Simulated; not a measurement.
**GaP (F-43m): birefringence under uniaxial strain**

Cubic GaP (F-43m) is strained along the cube axis z = [001] with x and y held fixed, and the static electronic response is computed along x and z.

Symmetry: F-43m, No. 216, cubic system. The conventional cell has a = 5.451 Å, b = 5.451 Å, c = 5.451 Å, α = 90.00°, β = 90.00°, γ = 90.00°. Around Ga on site a lie 4 P at 2.36 Å. Around P on site c lie 4 Ga at 2.36 Å.

Method: PBE, independent particles, k-mesh 8×8×8 with interpolation inside its cells, Gaussian parameter 0.1 eV.

Launch of the response step: `dft run input.yaml --threads 4 --pin off --max-ram 8192MiB --backend cpu --events-out ev --progress --plain --runs-dir out`. The series took 35 s in all, on 4 threads of Intel(R) Xeon(R) CPU @ 2.60GHz (Ice Lake) (shared host).

| strain along z (%) | ε∞ along x | ε∞ along z | ε_z − ε_x |
| --- | --- | --- | --- |
| -2.0 | 10.8427 | 10.6090 | -0.2337 |
| -1.0 | 10.8605 | 10.7442 | -0.1163 |
| +0.0 | 10.8900 | 10.8900 | +0.0000 |
| +1.0 | ? | ? | ? |
| +2.0 | 10.9874 | 11.2140 | +0.2266 |
| +3.0 | 11.0573 | 11.3926 | +0.3353 |

To first order the splitting is linear in the strain, ε_z − ε_x = −ε² (p₁₁ − p₁₂) · strain.

Working, on the rows shown:

| x = strain | y = ε_z − ε_x |
| --- | --- |
| -0.02 | -0.2337 |
| -0.01 | -0.1163 |
| 0 | 0 |
| 0.02 | 0.2266 |
| 0.03 | 0.3353 |

Means: x̄ = 0.004, ȳ = 0.04238. Σ(x − x̄)(y − ȳ) = 0.01958, Σ(x − x̄)² = 0.00172. Slope = 0.01958 / 0.00172 = 11.38; intercept = ȳ − slope · x̄ = -0.0031558. The line misses the rows shown by at most 0.0032.

Q: Predict the last column of the withheld row from the fit.

A: At x = 0.01 the line gives y = 0.11068. The run gave +0.1145, so the interpolation is off by 0.0038, 0.7 % of the range in the table.

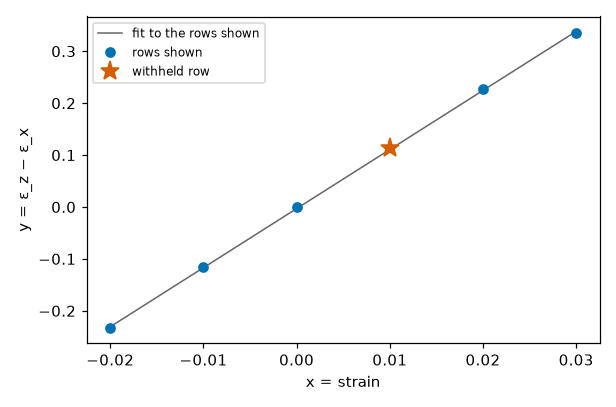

Between the rows on either side of x = 0 the slope is (0.1145 − -0.1163) / (0.01 − (-0.01)) = 11.54. So p₁₁ − p₁₂ = −11.54 / 10.89² = -0.097, and 1 % of strain gives n_z − n_x = +0.0175. These are long-wavelength values at fixed fractional positions; over small gaps they hang strongly on the gap. Excitons are left out and so are local fields; PBE gaps are as a rule too small. Spin-orbit coupling is left out.
